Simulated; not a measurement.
# C3H9PSi: a spread of methods and bases, part 2 of 2

Gaussian basis; the settings change from run to run.

## (7) wB97X/cc-pVDZ

Set apart from the defaults: coordinates scaled by 1.25, density fitting with def2-universal-jkfit, high accuracy.

in.yaml

```yaml
crystal:
  periodic: [false, false, false]
  atoms:
    - {symbol: P, position_ang: [-3.023050, 1.579132, 1.400716]}
    - {symbol: Si, position_ang: [-0.490302, 0.356939, 1.616685]}
    - {symbol: C, position_ang: [0.751577, 0.317893, -0.337862]}
    - {symbol: C, position_ang: [0.436723, -1.036619, -1.609761]}
    - {symbol: C, position_ang: [2.014668, -1.054587, -0.621129]}
    - {symbol: H, position_ang: [-2.371445, 3.038697, 0.623770]}
    - {symbol: H, position_ang: [-3.391892, 0.791123, -0.148779]}
    - {symbol: H, position_ang: [-0.770713, -1.407685, 2.145922]}
    - {symbol: H, position_ang: [0.416464, 1.245608, 2.978484]}
    - {symbol: H, position_ang: [1.085450, 1.528321, -0.854230]}
    - {symbol: H, position_ang: [0.504473, -0.696280, -2.918273]}
    - {symbol: H, position_ang: [-0.501331, -1.973591, -1.327354]}
    - {symbol: H, position_ang: [2.155658, -2.002770, 0.336612]}
    - {symbol: H, position_ang: [3.167469, -0.722679, -1.248803]}
basis:
  gaussian: {orbitals: cc-pVDZ, fitting: {mean_field: def2-universal-jkfit}}
hamiltonian: {xc: {name: wB97X}}
accuracy: high
```

The run is started by

```sh
dft run in.yaml --threads 4 --pin off --events-out ev --progress --plain --max-ram 10444MiB
```

The log of the run (excerpt; [...] marks lines left out):

```text
Functional definition: wB97X
  name "wB97X"
  cite "Chai & Head-Gordon, J. Chem. Phys. 128, 084106 (2008) doi:10.1063/1.2834918"
  cite "Becke, J. Chem. Phys. 107, 8554 (1997) doi:10.1063/1.475007"
[...]
  # The coefficients of nought are those of the uniform gas.
[...]
      + exact_x_lr(omega)
[...]
      + integral(e_c_pw_opposite_spin*poly(b97_u_opposite, 1, cos1, cos2, cos3, cos4))
643 factors; integrals over basis functions are off by at most 4.9e-1 eV
643 factors; integrals over basis functions are off by at most 3.2e-7 eV
[...]
mean field -20410.10952978 eV, -750.0576907503 hartree, gradient 6.7e-8 eV, S^2 0.000000; 0 other end points of the search recorded, 0 dependent functions left out
reference -20410.10952565 eV, -750.0576905985 hartree; 28, 28 occupied and 95, 95 virtual orbitals, 643 factors
Total energy: -20410.10952565 eV, -750.0576905985 hartree
```

Run time: 12 s. Hardware: 4 threads of Arm Neoverse V1, shared host; peak memory 0.59 GiB.

## (8) B2PLYP/STO-3G

This run has multiplicity 3, high accuracy.

in.yaml

```yaml
crystal:
  periodic: [false, false, false]
  atoms:
    - {symbol: P, position_ang: [-2.418440, 1.263305, 1.120573]}
    - {symbol: Si, position_ang: [-0.392241, 0.285551, 1.293348]}
    - {symbol: C, position_ang: [0.601262, 0.254314, -0.270290]}
    - {symbol: C, position_ang: [0.349378, -0.829295, -1.287808]}
    - {symbol: C, position_ang: [1.611734, -0.843669, -0.496903]}
    - {symbol: H, position_ang: [-1.897156, 2.430957, 0.499016]}
    - {symbol: H, position_ang: [-2.713514, 0.632898, -0.119023]}
    - {symbol: H, position_ang: [-0.616571, -1.126148, 1.716738]}
    - {symbol: H, position_ang: [0.333171, 0.996486, 2.382787]}
    - {symbol: H, position_ang: [0.868360, 1.222656, -0.683384]}
    - {symbol: H, position_ang: [0.403579, -0.557024, -2.334618]}
    - {symbol: H, position_ang: [-0.401065, -1.578873, -1.061883]}
    - {symbol: H, position_ang: [1.724527, -1.602216, 0.269290]}
    - {symbol: H, position_ang: [2.533975, -0.578143, -0.999042]}
basis:
  gaussian: {orbitals: STO-3G}
magnetization: {spin_polarized: true, initial_magnetization: 2}
hamiltonian: {xc: {name: B2PLYP}}
accuracy: high
output: {forces: true}
```

Launched as before.

The log of the run (excerpt; [...] marks lines left out):

```text
Functional definition: B2PLYP
  name "B2PLYP"
  cite "Grimme, J. Chem. Phys. 124, 034108 (2006) doi:10.1063/1.2148954"
  cite "Becke, Phys. Rev. A 38, 3098 (1988) doi:10.1103/PhysRevA.38.3098"
  cite "Lee, Yang & Parr, Phys. Rev. B 37, 785 (1988) doi:10.1103/PhysRevB.37.785"
[...]
912 factors; integrals over basis functions are off by at most 2.0e-8 eV
[...]
mean field -20164.52556722 eV, -741.0326465892 hartree, gradient 3.9e-8 eV, S^2 2.005222; 0 other end points of the search recorded, 0 dependent functions left out
13 core orbitals not correlated: weight in the atoms' cores, before any rotation towards them, 0.999 or more for the frozen orbitals, at most 0.000 for the correlated occupied ones
reference -20164.52559257 eV, -741.0326475207 hartree; 16, 14 occupied and 13, 15 virtual orbitals, 912 factors
second order -7.65909242 eV of doubles, -0.00000000 eV of singles
[...]
Atom 4 at     1.611734    -0.843669    -0.496903 Å, force     1.506048    -0.460303    -0.020180 eV/Å
Atom 5 at    -1.897156     2.430957     0.499016 Å, force    -0.232565    -0.198165     0.519906 eV/Å
Atom 6 at    -2.713514     0.632898    -0.119023 Å, force    -0.145131    -0.009889     0.581628 eV/Å
Atom 7 at    -0.616571    -1.126148     1.716738 Å, force     0.460744     0.940799    -0.131769 eV/Å
Atom 8 at     0.333171     0.996486     2.382787 Å, force    -0.182324    -0.736131    -0.646773 eV/Å
Atom 9 at     0.868360     1.222656    -0.683384 Å, force     0.168268     0.324181    -0.198375 eV/Å
Atom 10 at     0.403579    -0.557024    -2.334618 Å, force     0.014410    -0.005394    -0.514627 eV/Å
Atom 11 at    -0.401065    -1.578873    -1.061883 Å, force    -0.312787    -0.371201     0.006988 eV/Å
Atom 12 at     1.724527    -1.602216     0.269290 Å, force     0.132532    -0.317338     0.300424 eV/Å
Atom 13 at     2.533975    -0.578143    -0.999042 Å, force     0.506933    -0.094912    -0.300947 eV/Å
Dipole moment:    -0.513704     0.285625     0.020990 e Å
```

Wall time 9.5 s (4 threads of Arm Neoverse V1, shared host); peak memory 0.29 GiB.

Largest force 8.535 eV/Å, dipole 2.82 D, ⟨S²⟩ 2.005.

## (9) PBE0/def2-SVPD

Set apart from the defaults: charge +1, multiplicity 2, atoms shaken by 0.03 Å, high accuracy.

in.yaml

```yaml
crystal:
  periodic: [false, false, false]
  atoms:
    - {symbol: P, position_ang: [-2.403398, 1.228869, 1.101019]}
    - {symbol: Si, position_ang: [-0.413256, 0.301335, 1.281014]}
    - {symbol: C, position_ang: [0.642715, 0.244355, -0.304022]}
    - {symbol: C, position_ang: [0.345205, -0.819862, -1.305853]}
    - {symbol: C, position_ang: [1.637795, -0.886218, -0.520540]}
    - {symbol: H, position_ang: [-1.877467, 2.441249, 0.528965]}
    - {symbol: H, position_ang: [-2.732753, 0.643089, -0.115958]}
    - {symbol: H, position_ang: [-0.584024, -1.160317, 1.711891]}
    - {symbol: H, position_ang: [0.312054, 0.982914, 2.378737]}
    - {symbol: H, position_ang: [0.898686, 1.209841, -0.678983]}
    - {symbol: H, position_ang: [0.449080, -0.584990, -2.294550]}
    - {symbol: H, position_ang: [-0.358363, -1.549591, -1.027716]}
    - {symbol: H, position_ang: [1.705508, -1.512945, 0.269763]}
    - {symbol: H, position_ang: [2.514024, -0.552286, -1.017558]}
basis:
  gaussian: {orbitals: def2-SVPD}
total_charge: 1
magnetization: {spin_polarized: true, initial_magnetization: 1}
hamiltonian: {xc: {name: PBE0}}
accuracy: high
output: {forces: true}
```

The command is unchanged.

The log of the run (excerpt; [...] marks lines left out):

```text
Functional definition: PBE0
  name "PBE0"
  cite "Adamo & Barone, J. Chem. Phys. 110, 6158 (1999) doi:10.1063/1.478522"
  cite "Perdew, Burke & Ernzerhof, Phys. Rev. Lett. 77, 3865 (1996) doi:10.1103/PhysRevLett.77.3865"
  parent pbe
[...]
3604 factors; integrals over basis functions are off by at most 3.9e-9 eV
[...]
mean field -20395.81446432 eV, -749.5323567843 hartree, gradient 9.4e-8 eV, S^2 0.760949; 2 other end points of the search recorded, 0 dependent functions left out
[...]
reference -20395.81446868 eV, -749.5323569445 hartree; 28, 27 occupied and 152, 153 virtual orbitals, 3604 factors
Total energy: -20395.81446868 eV, -749.5323569445 hartree
Atom 0 at    -2.403398     1.228869     1.101019 Å, force     0.681657     0.919442    -0.720482 eV/Å
Atom 1 at    -0.413256     0.301335     1.281014 Å, force     2.153533    -2.200819     1.560369 eV/Å
[...]
Atom 4 at     1.637795    -0.886218    -0.520540 Å, force    -1.499107     1.541664    -1.602660 eV/Å
Atom 5 at    -1.877467     2.441249     0.528965 Å, force    -0.643675     0.101310     0.305214 eV/Å
Atom 6 at    -2.732753     0.643089    -0.115958 Å, force    -0.800900    -0.276621    -0.592914 eV/Å
Atom 7 at    -0.584024    -1.160317     1.711891 Å, force    -0.159428     0.678012    -0.272688 eV/Å
Atom 8 at     0.312054     0.982914     2.378737 Å, force    -0.122513     0.280127     0.039642 eV/Å
Atom 9 at     0.898686     1.209841    -0.678983 Å, force     0.268648     0.885025    -0.469697 eV/Å
Atom 10 at     0.449080    -0.584990    -2.294550 Å, force     0.060408     0.606940    -2.892117 eV/Å
Atom 11 at    -0.358363    -1.549591    -1.027716 Å, force    -1.089876    -1.186081     0.274869 eV/Å
Atom 12 at     1.705508    -1.512945     0.269763 Å, force     0.560491    -2.666096     2.355644 eV/Å
Atom 13 at     2.514024    -0.552286    -1.017558 Å, force     1.138812     0.277807    -0.203846 eV/Å
Dipole moment:    -0.349102     0.277374    -0.110312 e Å
```

Run time: 23 s. Hardware: 4 threads of Arm Neoverse V1, shared host; peak memory 1.3 GiB.

Largest force 3.602 eV/Å, ⟨S²⟩ 0.761.

## (10) revPBE0/cc-pVTZ

Set apart from the defaults: atoms shaken by 0.15 Å.

in.yaml

```yaml
crystal:
  periodic: [false, false, false]
  atoms:
    - {symbol: P, position_ang: [-2.242173, 1.183202, 0.919132]}
    - {symbol: Si, position_ang: [-0.465001, 0.264336, 1.254465]}
    - {symbol: C, position_ang: [0.551000, -0.016695, -0.216541]}
    - {symbol: C, position_ang: [0.222105, -0.749964, -1.397317]}
    - {symbol: C, position_ang: [1.786191, -0.760932, -0.611916]}
    - {symbol: H, position_ang: [-1.812216, 2.577079, 0.659035]}
    - {symbol: H, position_ang: [-2.726023, 0.450803, 0.066484]}
    - {symbol: H, position_ang: [-0.400902, -1.406705, 1.812284]}
    - {symbol: H, position_ang: [0.296351, 0.945726, 2.576879]}
    - {symbol: H, position_ang: [1.022949, 0.828127, -0.560329]}
    - {symbol: H, position_ang: [0.462271, -0.506696, -2.065123]}
    - {symbol: H, position_ang: [-0.505647, -1.555257, -1.044501]}
    - {symbol: H, position_ang: [1.815069, -1.730113, 0.010468]}
    - {symbol: H, position_ang: [2.391562, -0.556105, -0.958953]}
basis:
  gaussian: {orbitals: cc-pVTZ}
hamiltonian: {xc: {name: revPBE0}}
```

Launched as before.

The log of the run (excerpt; [...] marks lines left out):

```text
Functional definition: revPBE0
  name "revPBE0"
  cite "Zhang & Yang, Phys. Rev. Lett. 80, 890 (1998) doi:10.1103/PhysRevLett.80.890"
  cite "Adamo & Barone, J. Chem. Phys. 110, 6158 (1999) doi:10.1063/1.478522"
  cite "Perdew, Burke & Ernzerhof, Phys. Rev. Lett. 77, 3865 (1996) doi:10.1103/PhysRevLett.77.3865"
[...]
1627 factors; their error is unknown
[...]
mean field -20407.62020026 eV, -749.9662095777 hartree, gradient 4.9e-5 eV, S^2 0.000000; 0 other end points of the search recorded, 0 dependent functions left out
reference -20407.62024298 eV, -749.9662111476 hartree; 28, 28 occupied and 256, 256 virtual orbitals, 1627 factors
Total energy: -20407.62024298 eV, -749.9662111476 hartree
```

Wall time 3.3 s (4 threads of Arm Neoverse V1, shared host); peak memory 0.65 GiB.

## (11) All runs side by side

```tsv
level	charge	multiplicity	geometry	functions	energy (eV)	time
wB97X/def2-mTZVP	0	1	scaled	128	-20420.575	4.2 s
CCSD/def2-SVP	0	1	relaxed	123	-20379.021	3.7 s
RPBE/def2-SVP	-1	2	relaxed	123	-20413.286	12 s
r2SCANh/def2-mTZVPP	0	1	relaxed, point charge	156	-20421.239	4.2 s
PBE0/def2-SVP	1	2	shaken	123	-20395.547	4.9 s
wB97X/cc-pVDZ	0	1	scaled	123	-20410.110	12 s
B2PLYP/STO-3G	0	3	relaxed	42	-20166.594	9.5 s
PBE0/def2-SVPD	1	2	shaken	180	-20395.814	23 s
revPBE0/cc-pVTZ	0	1	shaken	284	-20407.620	3.3 s
```

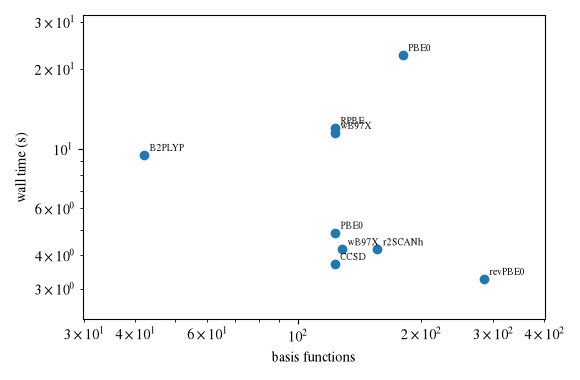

Wall time against the number of basis functions (shared host).

## (12) Results

What follows sums up all 2 parts.

| quantity | value |
| --- | --- |
| runs | 9 |
| quickest | revPBE0/cc-pVTZ, 3.3 s |
| slowest | PBE0/def2-SVPD, 23 s |

In words: The runs differ in state or geometry as well as level, so their energies can't be set against each other. PBE0/def2-SVPD took 7 times as long as revPBE0/cc-pVTZ. The jobs differ in tasks and options as well as level.
